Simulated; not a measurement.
## Single-point calculation of Ti$_{27}$O$_{37}$ (part 1 of 4)

Ti$_{27}$O$_{37}$ (defect cell, 64 atoms in the cell), computed with DFT PBE, scalar-relativistic, plane waves, PAW, spin-polarised.

The structure derives from a Materials Project entry.

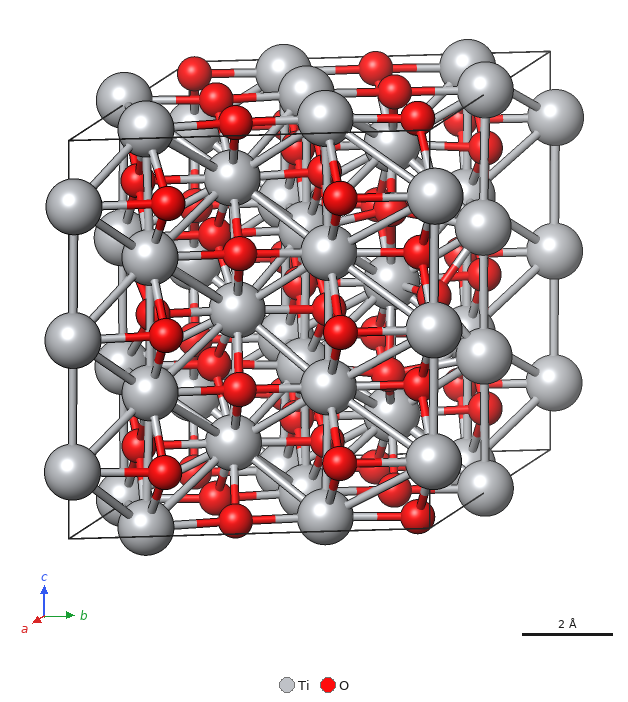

Figure 1. The structure as given in the input (ball-and-stick view of the cell of the calculation, seen slightly off an axis). An atom can appear more than once, as a periodic image.

Input file
```yaml
crystal:
  lattice:
    - [8.760714, -4.07158, 0.0]
    - [0.0, 8.14316, 0.0]
    - [0.0, 0.0, 9.042521]
  atoms:
    - { symbol: Ti, position: [0.0029988994, 0.0112778538, 0.1680069299], spin: -0.09 }
    - { symbol: Ti, position: [0.0041003369, 0.013131642, 0.4986623445], spin: -0.1 }
    - { symbol: Ti, position: [0.0010022092, 0.014831233, 0.8336234261], spin: -0.05 }
    - { symbol: Ti, position: [0.3180635475, 0.6666516471, 0.1618433045] }
    - { symbol: Ti, position: [0.3434512241, 0.6747258549, 0.4982884175] }
    - { symbol: Ti, position: [0.3191829611, 0.6683404069, 0.8396074236] }
    - { symbol: Ti, position: [0.668275653, 0.3452822213, 0.1669742569], spin: -0.08 }
    - { symbol: Ti, position: [0.6759510713, 0.358296816, 0.501506869], spin: -0.09 }
    - { symbol: Ti, position: [0.6677627452, 0.3418254034, 0.8317539024], spin: -0.11 }
    - { symbol: Ti, position: [0.1709578284, 0.8281946715, -0.0020862666], spin: -0.07 }
    - { symbol: Ti, position: [0.1770456383, 0.8291049594, 0.3318756534], spin: -0.06 }
    - { symbol: Ti, position: [0.1659559813, 0.8249850768, 0.6732867069], spin: -0.09 }
    - { symbol: Ti, position: [0.5059054175, 0.4930145993, 0.0063834221], spin: -0.1 }
    - { symbol: Ti, position: [0.5081720994, 0.4880689605, 0.3250142611], spin: -0.07 }
    - { symbol: Ti, position: [0.5128224667, 0.4954258111, 0.6680993398], spin: -0.22 }
    - { symbol: Ti, position: [0.8409327878, 0.1606100647, -0.006482669], spin: -0.09 }
    - { symbol: Ti, position: [0.8564802718, 0.1772906046, 0.3335784256], spin: -0.25 }
    - { symbol: Ti, position: [0.851281658, 0.1752133781, 0.6726551077], spin: -0.13 }
    - { symbol: Ti, position: [0.1583504825, 0.3143117418, -0.003378721] }
    - { symbol: Ti, position: [0.159833105, 0.3207131275, 0.3311972059], spin: -0.27 }
    - { symbol: Ti, position: [0.1644345695, 0.3211950654, 0.6728655926], spin: -0.1 }
    - { symbol: Ti, position: [0.4842202439, -0.0183547629, -0.0006264424] }
    - { symbol: Ti, position: [0.5112470468, -0.0129679955, 0.3364014372], spin: -0.07 }
    - { symbol: Ti, position: [0.5073006194, -0.0164289376, 0.6590069008], spin: -0.06 }
    - { symbol: Ti, position: [0.8284333231, 0.6531954223, 0.0044836367] }
    - { symbol: Ti, position: [0.824745032, 0.6607599524, 0.3292332127], spin: -0.07 }
    - { symbol: Ti, position: [0.8215370173, 0.6607071707, 0.6661797924], spin: -0.32 }
    - { symbol: O, position: [0.1639459588, 0.5712040379, 0.0005386106] }
    - { symbol: O, position: [0.1768256518, 0.5795523323, 0.3383558459] }
    - { symbol: O, position: [0.1796941413, 0.5818803541, 0.6616347695] }
    - { symbol: O, position: [0.5137632915, 0.245815388, -0.0003341682] }
    - { symbol: O, position: [0.5185194755, 0.2412015656, 0.3371778959] }
    - { symbol: O, position: [0.5187610715, 0.2443958036, 0.6629729953] }
    - { symbol: O, position: [0.8473905205, 0.9156069161, 0.0013311595] }
    - { symbol: O, position: [0.8479027697, 0.922587931, 0.3338130975], spin: 0.2 }
    - { symbol: O, position: [0.8475345142, 0.9234863589, 0.6650560693], spin: 0.2 }
    - { symbol: O, position: [0.0018227473, 0.751217906, 0.1698532616] }
    - { symbol: O, position: [-0.0019665446, 0.7520920296, 0.4979564127] }
    - { symbol: O, position: [-0.0038818856, 0.7504910534, 0.8344328983] }
    - { symbol: O, position: [0.3272046421, 0.4066222476, 0.1613997431] }
    - { symbol: O, position: [0.3368744059, 0.4174348967, 0.4997522266] }
    - { symbol: O, position: [0.3333046209, 0.411137133, 0.8387046376] }
    - { symbol: O, position: [0.6705645454, 0.0848013317, 0.1659533032] }
    - { symbol: O, position: [0.7089454898, 0.1365936974, 0.5026406239], spin: 0.2 }
    - { symbol: O, position: [0.6669608526, 0.080701723, 0.8311841701] }
    - { symbol: O, position: [0.157300782, 0.0669647323, -0.000614337] }
    - { symbol: O, position: [0.1586568019, 0.069557759, 0.3327735406] }
    - { symbol: O, position: [0.1574089634, 0.0694073001, 0.6684128162] }
    - { symbol: O, position: [0.4798121199, 0.7283861949, 0.0003917666] }
    - { symbol: O, position: [0.4799190461, 0.7113592891, 0.2913319636], spin: 0.2 }
    - { symbol: O, position: [0.4817723609, 0.718106164, 0.7058703851], spin: 0.2 }
    - { symbol: O, position: [0.822551888, 0.4024093475, -0.0006638323] }
    - { symbol: O, position: [0.8286712313, 0.4151639945, 0.3301617513] }
    - { symbol: O, position: [0.8294036112, 0.416676244, 0.6714277062] }
    - { symbol: O, position: [0.0006084805, 0.2659192837, 0.1595130244] }
    - { symbol: O, position: [0.0102460802, 0.2724417509, 0.5053246797] }
    - { symbol: O, position: [0.0042833113, 0.2759411689, 0.8356887413] }
    - { symbol: O, position: [0.3401317885, 0.9328364451, 0.1719517043] }
    - { symbol: O, position: [0.3213520736, 0.9237575927, 0.5051095084] }
    - { symbol: O, position: [0.3393920604, 0.9335233583, 0.8264369331] }
    - { symbol: O, position: [0.6703952679, 0.6058265416, 0.1643371035] }
    - { symbol: O, position: [0.6635107967, 0.6085018, 0.4939359048], spin: 0.2 }
    - { symbol: O, position: [0.6689316473, 0.5974815897, 0.8408787067] }
    - { symbol: O, position: [0.5414990596, 0.858828448, 0.4961178733], spin: 0.2 }
magnetization:
  spin_polarized: true
basis:
  ecutwfc: 420
  fft_grid_basis: typed
kpoints:
  mp_grid: { grid: [2, 2, 1] }
hamiltonian:
  xc: pbe
  pseudopotentials: { kind: paw }
scf:
  occupations: { method: gaussian, width: 0.05 }
output:
  forces: true
  stress: false
  eigenvalues: true
  bader: true
  write_density: true
  volumetric_format: npy
  populations: true
```

Machine: 8 threads of Intel Xeon @ 2.50GHz (Skylake/Cascade Lake), 32 GiB of memory available, shared host.

Run as:
```bash
dft run input.yaml --threads 8 --pin off --max-ram 16384MiB --backend cpu --events-out ev --progress --plain --runs-dir out
```

Output
```
Engine: dft, x86_64-unknown-linux-gnu
Pseudopotentials: kind: paw
Pseudopotential: Ti, paw, valence charge 12, recommended cutoff 420 eV (normal), Ti.paw
Pseudopotential: O, paw, valence charge 6, recommended cutoff 420 eV (normal), O.paw
Functional definition: PBE
  parameter kappa = 0.804
  parameter beta = 0.06672455060314922
  exchange = pbe_x(kappa = kappa, mu = beta*pi^2/3)
  correlation = pbe_c(beta = beta)
Crystal: 64 atoms, lattice volume = 645.093 Å³
Basis set: ecut = 420 eV, 12583 PW (Γ), exchange–correlation on 144×120×128 points (8 copies of the dense FFT grid, shifted against one another)
Bands: 339, of which v1, the nominal top of the filled ones, is band 273 counted from 1 (272 counted from 0)
Symmetry: 1 space group operations
Space group: P1 (ITA 1), of the structure as read, at distance tolerance 8.6e-5 Å
Magnetic group: BNS 1.1 (UNI 1), of the structure as read, at distance tolerance 8.6e-5 Å
k-points: 4
Non-local potential: Ti, projectors of the file, l = 0: 3, l = 1: 2, l = 2: 3, l = 3: 1
Non-local potential: O, projectors of the file, l = 0: 2, l = 1: 2, l = 2: 1
PAW form: soft (Blöchl's): semilocal exchange-correlation on the pseudo side does not see the compensation charge
PAW one-centre angular grid: Ti, 590 points (default); XC on 64 Gauss nodes
PAW one-centre angular grid: O, 110 points (default); XC on 64 Gauss nodes
Initial density: superposition of atomic densities (chi_scale 0.1, normalization cell, long waves kept (reshape's long-wave potential 0.23 eV rms))
Starting moments: Σ|m| = 3.89 μB on 28 of 64 sites
Initial wavefunctions: pseudopotential atomic-orbital guess
Functional: x = pbe(κ = 0.804, μ = 0.2195149727645171), c = pbe(β = 0.06672455060314922)
```

Cost: the run behind this (64 atoms in its input) took 3.7 min of wall time on 8 threads of Intel Xeon Platinum 8259CL (Skylake/Cascade Lake). The machine was shared, so the time is rough. The program was a development build.
